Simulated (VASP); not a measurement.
# What spin-orbit coupling changes in InBi, part 2 of 3

Aim: run bands, DOS and a relaxation of InBi twice, without and with spin-orbit coupling. All runs use r2SCAN. Left out of this account: 1 further run (fields: a reference on another mesh). The start is a computed cell from the Materials Project.

VASP 6.6.1, plane waves and PAW; the level of theory is named at each step.

Still holding for the runs below: The k-mesh is coarse for a metal.

So far. Step 2 (Band structure (r2SCAN)): There is no gap at this level: valence and conduction bands touch or overlap by little.

## (3) Band structure (r2SCAN + SOC)

This step: r2SCAN, spin-orbit coupling; plane waves and PAW (In_d, Bi_d) (VASP 6.6.1).

The mesh alone shows little of the dispersion and can miss band extrema, so KPOINTS_OPT adds a path through the symmetry points after the self-consistent cycle. Spin-orbit coupling needs spinors and the noncollinear program, where each band holds one electron.

INCAR

```
SYSTEM = InBi
PREC = Accurate
ENCUT = 400
EDIFF = 1E-06
NELM = 100
ISMEAR = -1
SIGMA = 0.05
LREAL = .FALSE.
ALGO = Normal
METAGGA = R2SCAN
LASPH = .TRUE.
LNONCOLLINEAR = .TRUE.
MAGMOM = 0 0 0 0 0 0
NBANDS = 40
GGA_COMPAT = .FALSE.
LSORBIT = .TRUE.
LORBIT = 11
LWAVE = .FALSE.
LCHARG = .FALSE.
KPAR = 2
```

POSCAR

```
InBi
1.0
    0.0000000000      3.3835383100      3.3835383100
    3.3835383100      0.0000000000      3.3835383100
    3.3835383100      3.3835383100      0.0000000000
In Bi
1 1
Direct
    0.0000000000      0.0000000000      0.0000000000
    0.2500000000      0.2500000000      0.2500000000
```

KPOINTS

```
Automatic mesh
0
Gamma
9 9 9
0 0 0
```

KPOINTS_OPT

```
Line mode
16
Line-mode
Reciprocal
  0.00000000   0.00000000   0.00000000 GAMMA
  0.50000000   0.00000000   0.50000000 X

  0.50000000   0.00000000   0.50000000 X
  0.50000000   0.25000000   0.75000000 W

  0.50000000   0.25000000   0.75000000 W
  0.37500000   0.37500000   0.75000000 K

  0.37500000   0.37500000   0.75000000 K
  0.00000000   0.00000000   0.00000000 GAMMA

  0.00000000   0.00000000   0.00000000 GAMMA
  0.50000000   0.50000000   0.50000000 L

  0.50000000   0.50000000   0.50000000 L
  0.62500000   0.25000000   0.62500000 U

  0.62500000   0.25000000   0.62500000 U
  0.50000000   0.25000000   0.75000000 W

  0.50000000   0.25000000   0.75000000 W
  0.50000000   0.50000000   0.50000000 L

  0.50000000   0.50000000   0.50000000 L
  0.37500000   0.37500000   0.75000000 K

  0.62500000   0.25000000   0.62500000 U
  0.50000000   0.00000000   0.50000000 X
```

PAW data sets: In_d and Bi_d (PBE family, release 64).

On the command line:

```sh
$ mpirun -np 2 vasp_ncl
```

The log of the run:

```text
[banner, memory and clock lines left out]
running    2 mpi-ranks, on    1 nodes
 distrk:  each k-point on    1 cores,    2 groups
 distr:  one band on    1 cores,    1 groups

 POSCAR found type information on POSCAR InBi
 POSCAR found :  2 types and       2 ions
 [... a notice as in an earlier step ...]

 LDA part: xc-table for (None), standard interpolation
 POSCAR, INCAR and KPOINTS ok, starting setup
 FFT: planning ... GRIDC
 FFT: planning ... GRID_SOFT
 FFT: planning ... GRID
 WAVECAR not read
 entering main loop
       N       E                     dE             d eps       ncg     rms          rms(c)
DAV:   1     0.214801979731E+03    0.21480E+03   -0.12215E+04  4400   0.143E+03
DAV:   2    -0.528119554993E+02   -0.26761E+03   -0.26114E+03  4424   0.439E+02
DAV:   3    -0.863162997106E+02   -0.33504E+02   -0.33177E+02  5152   0.181E+02
DAV:   4    -0.879507850347E+02   -0.16345E+01   -0.16321E+01  5360   0.437E+01
DAV:   5    -0.880473041340E+02   -0.96519E-01   -0.96505E-01  7272   0.885E+00    0.446E+00
DAV:   6    -0.820477600973E+02    0.59995E+01   -0.20219E+00  5464   0.258E+01    0.195E+00
DAV:   7    -0.820396067739E+02    0.81533E-02   -0.87387E-02  5320   0.334E+00    0.127E+00
DAV:   8    -0.820466863335E+02   -0.70796E-02   -0.32650E-02  5288   0.162E+00    0.624E-01
DAV:   9    -0.820475116241E+02   -0.82529E-03   -0.31236E-03  6664   0.585E-01    0.443E-01
DAV:  10    -0.820475232016E+02   -0.11578E-04   -0.10452E-03  5688   0.494E-01    0.150E-01
DAV:  11    -0.820475407367E+02   -0.17535E-04   -0.49476E-04  5768   0.312E-01    0.254E-02
DAV:  12    -0.820475470322E+02   -0.62956E-05   -0.68056E-05  5632   0.120E-01    0.969E-03
DAV:  13    -0.820475473664E+02   -0.33422E-06   -0.49325E-06  5408   0.165E-02
   1 F= -.82047547E+02 E0= -.82046710E+02  d E =-.167529E-02  mag=     0.0000     0.0000    -0.0000
 Start KPOINTS_OPT (optional k-point list driver)
k-point batch [1-55\160]
       N       E                     dE             ncg
DAV:   1     0.157758469276E+03   -0.32737E+05     4432
DAV:   2    -0.145606864639E+05   -0.14718E+05     4416
DAV:   3    -0.163803483255E+05   -0.18197E+04     5264
DAV:   4    -0.164648268215E+05   -0.84478E+02     5336
DAV:   5    -0.164697897643E+05   -0.49629E+01     7240
DAV:   6    -0.164698593152E+05   -0.69551E-01     6688
DAV:   7    -0.164698622060E+05   -0.28908E-02     6896
DAV:   8    -0.164698623357E+05   -0.12967E-03     6864
DAV:   9    -0.164698623412E+05   -0.55494E-05     4384
DAV:  10    -0.164698623420E+05   -0.78418E-06     3200
[...]
k-point batch [111-160\160]
       N       E                     dE             ncg
DAV:   1     0.380047230837E+04   -0.34074E+05     4016
DAV:   2    -0.960136907256E+04   -0.13402E+05     4008
DAV:   3    -0.112555513611E+05   -0.16542E+04     4720
DAV:   4    -0.113327715324E+05   -0.77220E+02     4888
DAV:   5    -0.113369872198E+05   -0.42157E+01     6568
DAV:   6    -0.113370548806E+05   -0.67661E-01     6080
DAV:   7    -0.113370577285E+05   -0.28479E-02     6264
DAV:   8    -0.113370578641E+05   -0.13564E-03     6240
DAV:   9    -0.113370578700E+05   -0.59359E-05     4160
DAV:  10    -0.113370578708E+05   -0.72792E-06     2992
```

Wall time 12 min (2 MPI ranks of Intel Xeon Platinum 8488C (Sapphire Rapids), shared host); peak memory 1 GiB.

Parts of OUTCAR (step 3):

```text
The static configuration has the point symmetry T_d .

 Found     55 irreducible k-points:

   k-points           NKPTS =     55   k-points in BZ     NKDIM =     55   number of bands    NBANDS=     40

   NELECT =      28.0000    total number of electrons

 E-fermi :   4.5413

 k-point     1 :       0.0000    0.0000    0.0000
  band No.  band energies     occupation
    ...
     22      -7.5868      1.00000
     23       2.7105      1.00000
     24       2.7105      1.00000
     25       2.9811      1.00000
     26       2.9811      1.00000
     27       4.9296      0.00042
     28       4.9296      0.00042
     29       4.9296      0.00042
     30       4.9296      0.00042
     31       7.1219      0.00000
    ...

 k-point     2 :       0.1111    0.0000    0.0000
  band No.  band energies     occupation
    ...
     22      -7.4964      1.00000
     23       1.7790      1.00000
     24       1.7790      1.00000
     25       3.2398      1.00000
     26       3.2398      1.00000
     27       4.7429      0.01745
     28       4.7447      0.01682
     29       4.9650      0.00021
     30       4.9650      0.00021
     31       7.4302      0.00000
    ...

  Total        0.1047867      0.1047867      0.1047867      0.0000000      0.0000000     -0.0000000
  in kB        2.1670718      2.1670718      2.1670718      0.0000000      0.0000000     -0.0000000
  external PRESSURE =       2.1670718 kB  Pullay stress =       0.0000000 kB

 POSITION                                       TOTAL-FORCE (eV/Angst)
 -----------------------------------------------------------------------------------
      0.00000      0.00000      0.00000        -0.000000     -0.000000     -0.000000
      1.69177      1.69177      1.69177         0.000000      0.000000      0.000000
 -----------------------------------------------------------------------------------
    total drift:                               -0.000000     -0.000000     -0.000000

  FREE ENERGIE OF THE ION-ELECTRON SYSTEM (eV)
  ---------------------------------------------------
  free  energy   TOTEN  =       -82.0475473664 eV

  energy  without entropy=      -82.0458720809  energy(sigma->0) =      -82.04670972

 Spin-Orbit-Coupling matrix elements
 Ion:    1  E_soc:     -0.0796022
 Ion:    2  E_soc:     -1.5729913

 total charge
# of ion       s       p       d       tot
------------------------------------------
    1        0.908   0.644   9.852  11.405
    2        1.428   1.569   9.886  12.883
--------------------------------------------------
tot          2.336   2.213  19.738  24.287

 magnetization (x)
# of ion       s       p       d       tot
------------------------------------------
    1        0.000  -0.000   0.000  -0.000
    2        0.000  -0.000   0.000  -0.000
--------------------------------------------------
tot          0.000  -0.000   0.000  -0.000

 magnetization (y)
# of ion       s       p       d       tot
------------------------------------------
    1        0.000   0.000   0.000   0.000
    2        0.000   0.000   0.000   0.000
--------------------------------------------------
tot          0.000   0.000   0.000   0.000

 magnetization (z)
# of ion       s       p       d       tot
------------------------------------------
    1        0.000   0.000  -0.000   0.000
    2        0.000  -0.000   0.000  -0.000
--------------------------------------------------
tot          0.000  -0.000  -0.000   0.000

[... 6 parts as in an earlier step ...]

[... 6 further parts left out ...]
```

This step gave:

| Property | Result |
| --- | --- |
| bands | 40 |
| irreducible k points | 55 |
| free energy (TOTEN) | -82.0475 eV |
| energy at zero smearing | -82.0467 eV |
| Fermi energy | 4.541 eV |
| pressure | 0.2167 GPa |

On-site spin-orbit energy by atom:

```csv
atom,on-site spin-orbit energy (eV)
In1,-0.08
Bi2,-1.57
```

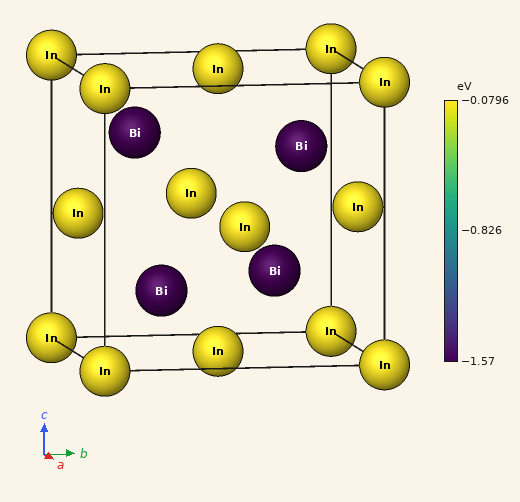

Atoms coloured by on-site spin-orbit energy. Some periodic images of atoms are drawn too.

The electronic bands at the labelled points (eV, zero at the Fermi level; # counts the bands kept):

```csv
point,#3,#4,#5,#6,#7,#8,#9,#10
Γ,-1.56,-1.56,0.39,0.39,0.39,0.39,2.58,2.58
X,-2.80,-2.80,-2.06,-2.06,1.14,1.14,1.27,1.27
W,-3.62,-2.76,-2.59,-2.58,2.54,3.41,3.65,3.69
K,-3.63,-2.93,-2.12,-1.93,1.35,1.42,3.20,3.67
Γ,-1.56,-1.56,0.39,0.39,0.39,0.39,2.58,2.58
L,-1.84,-1.84,-0.68,-0.68,-0.13,-0.13,3.63,3.63
U,-3.63,-2.93,-2.12,-1.93,1.35,1.42,3.20,3.67
W,-3.62,-2.76,-2.59,-2.58,2.54,3.41,3.65,3.69
L,-1.84,-1.84,-0.68,-0.68,-0.13,-0.13,3.63,3.63
K,-3.63,-2.93,-2.12,-1.93,1.35,1.42,3.20,3.67
jump to U,-3.63,-2.93,-2.12,-1.93,1.35,1.42,3.20,3.67
X,-2.80,-2.80,-2.06,-2.06,1.14,1.14,1.27,1.27
```

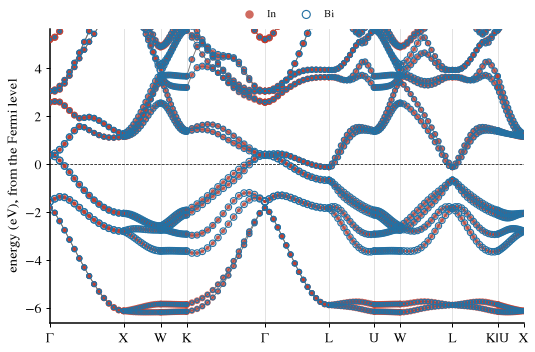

Electronic bands along the path; dots are coloured as in the legend, and their area grows with the weight.

There is no gap at this level. Without the coupling there was no gap either. The run took 6.0 times the core time, with 40 spinor bands against 26.

## (4) Total and projected DOS (r2SCAN)

This step: r2SCAN; plane waves and PAW (In_d, Bi_d) (VASP 6.6.1).

Here the states are counted by energy and projected on the atoms.

INCAR

```
SYSTEM = InBi
PREC = Accurate
ENCUT = 400
EDIFF = 1E-06
NELM = 100
ISMEAR = -5
SIGMA = 0.05
LREAL = .FALSE.
ALGO = Normal
METAGGA = R2SCAN
LASPH = .TRUE.
NBANDS = 26
LORBIT = 11
LWAVE = .FALSE.
LCHARG = .FALSE.
KPAR = 2
NEDOS = 2001
```

POSCAR is that of step 3.

KPOINTS is that of step 3.

On the command line:

```sh
$ mpirun -np 2 vasp_std
```

The log of the run:

```text
[... set-up lines as in an earlier step ...]
 entering main loop
       N       E                     dE             d eps       ncg     rms          rms(c)
DAV:   1     0.183904492529E+03    0.18390E+03   -0.12116E+04  1828   0.110E+03
DAV:   2    -0.607735901714E+02   -0.24468E+03   -0.23706E+03  1912   0.329E+02
DAV:   3    -0.861751353390E+02   -0.25402E+02   -0.25238E+02  2144   0.120E+02
DAV:   4    -0.871596651648E+02   -0.98453E+00   -0.98386E+00  2340   0.254E+01
DAV:   5    -0.872080793517E+02   -0.48414E-01   -0.48411E-01  2694   0.475E+00    0.435E+00
DAV:   6    -0.812375377931E+02    0.59705E+01   -0.19555E+00  2160   0.201E+01    0.198E+00
DAV:   7    -0.812349687199E+02    0.25691E-02   -0.67340E-02  2264   0.236E+00    0.128E+00
DAV:   8    -0.812450574494E+02   -0.10089E-01   -0.38423E-02  2060   0.128E+00    0.533E-01
DAV:   9    -0.812453119601E+02   -0.25451E-03   -0.49938E-03  2528   0.779E-01    0.270E-01
DAV:  10    -0.812454645051E+02   -0.15254E-03   -0.16165E-03  2444   0.467E-01    0.122E-01
DAV:  11    -0.812453382691E+02    0.12624E-03   -0.38343E-04  2498   0.257E-01    0.360E-02
DAV:  12    -0.812453403190E+02   -0.20499E-05   -0.32593E-05  2570   0.415E-02    0.973E-03
DAV:  13    -0.812453401642E+02    0.15481E-06   -0.15032E-06  1656   0.922E-03
   1 F= -.81245340E+02 E0= -.81245340E+02  d E =0.000000E+00
```

The job ended after 39 s (2 MPI ranks; peak memory 0.38 GiB).

From OUTCAR (step 4):

```text
The static configuration has the point symmetry T_d .

 Found     35 irreducible k-points:

   NELECT =      28.0000    total number of electrons

 E-fermi :   4.3359

 k-point     1 :       0.0000    0.0000    0.0000
  band No.  band energies     occupation
    ...
     10     -10.7536      2.00000
     11      -7.6332      2.00000
     12       2.7033      2.00000
     13       4.3350      2.00000
     14       4.3350      2.00000
     15       4.3350      0.00001
     16       7.4310      0.00000
     17       7.4311      0.00000
     18       7.4311      0.00000
     19       9.7479      0.00000
    ...

 k-point     2 :       0.1111    0.0000    0.0000
  band No.  band energies     occupation
    ...
     10     -10.7540      2.00000
     11      -7.5432      2.00000
     12       1.8937      2.00000
     13       4.1761      2.00000
     14       4.1761      2.00000
     15       4.6952      0.00000
     16       7.6003      0.00000
     17       7.6517      0.00000
     18       7.6517      0.00000
     19      10.4002      0.00000
    ...

  Total       -0.0903413     -0.0903413     -0.0903413     -0.0000000      0.0000000     -0.0000000
  in kB       -1.8683308     -1.8683308     -1.8683308     -0.0000000      0.0000000     -0.0000000
  external PRESSURE =      -1.8683308 kB  Pullay stress =       0.0000000 kB

 POSITION                                       TOTAL-FORCE (eV/Angst)
 -----------------------------------------------------------------------------------
      0.00000      0.00000      0.00000         0.000000      0.000000     -0.000000
      1.69177      1.69177      1.69177        -0.000000     -0.000000      0.000000
 -----------------------------------------------------------------------------------
    total drift:                                0.000004      0.000004      0.000004

  FREE ENERGIE OF THE ION-ELECTRON SYSTEM (eV)
  ---------------------------------------------------
  free  energy   TOTEN  =       -81.2453401642 eV

  energy  without entropy=      -81.2453401642  energy(sigma->0) =      -81.24534016

 total charge
# of ion       s       p       d       tot
------------------------------------------
    1        0.890   0.659   9.854  11.402
    2        1.425   1.576   9.883  12.883
--------------------------------------------------
tot          2.315   2.235  19.736  24.286

[... 8 parts as in an earlier step ...]

[... 5 further parts left out ...]
```

With tetrahedra the forces and stress of a metal are not exact derivatives of the energy.

Numbers from this step:

```yaml
bands: 26
irreducible_k_points: 35
free_energy_toten: -81.2453 eV
fermi_energy: 4.336 eV
pressure: -0.1868 GPa
dos_at_the_fermi_level: 1.00e-4 states/eV/cell
```

The density of states has structure finer than the step of the table below, so its rows give means over 2 eV, whole bins alone (the curve runs from -12.0 to 7.91 eV). Peaks (eV: height): total -10.7: 4.13, -5.6: 3.58, 5.8: 2.59, 7.4: 2.67; Bi p -5.6: 0.501, -2.8: 0.626, -2.1: 0.658, 1.8: 0.376; In p -2.1: 0.331, 3.7: 0.416, 4.7: 0.369, 5.8: 0.504; In s -5.6: 1.43, 1.8: 0.299; Bi s -10.7: 2.80.

States under -12.0 eV and over 7.9 eV are left out. Table of density of states by energy, zero at the Fermi level; means over each step; values in states/eV/cell:

```csv
energy (eV),total,Bi p,In p,In s,Bi s,In d
-10,0.559,4.3e-4,0.0126,0.0109,0.365,0.0213
-8,0,0,0,0,0,0
-6,0.719,0.0998,0.0100,0.288,0.0215,0.00207
-4,0.260,0.0359,0.00653,0.0898,0.0257,0.00231
-2,1.74,0.539,0.255,0.0244,0.00859,0.0184
0,0.395,0.131,0.0488,0.0195,0.00895,0.00772
2,1.16,0.176,0.134,0.129,0.0513,0.0183
4,1.60,0.194,0.283,0.0359,0.0191,0.0411
6,1.27,0.166,0.213,0.0198,0.0155,0.0384
```

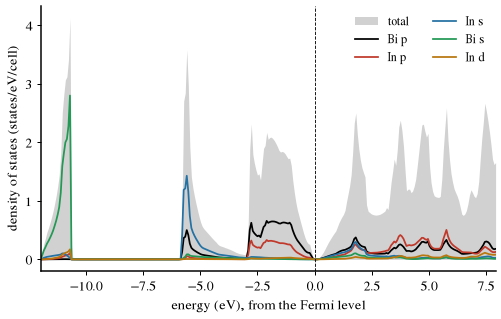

Density of states against energy.

Of the states within 0.3 eV of the Fermi level, the largest shares in the PAW spheres are Bi p 40 % and In p 11 %. The rest lies in smaller channels or between the spheres.

(Part 2 of 3 ends here.)

[Lines on the potential files, build, host, timing and source positions are cut from VASP's logs without a mark.]

[Logs are printed without paths, hosts, clocks, repeated set-up lines and the standing remarks that a program may print on its own settings, such as how far it seeks lower states.]

[Hosts, paths, dates, database ids (printed as entryN), source tags and the programs' standing remarks are cut or masked in the printed files.]

[A measured line is paired with the nearest computed mode of its activity, which favours agreement.]

[In band tables of VASP the shares of atoms and orbitals are scaled to a sum of 1 inside the atoms' spheres.]
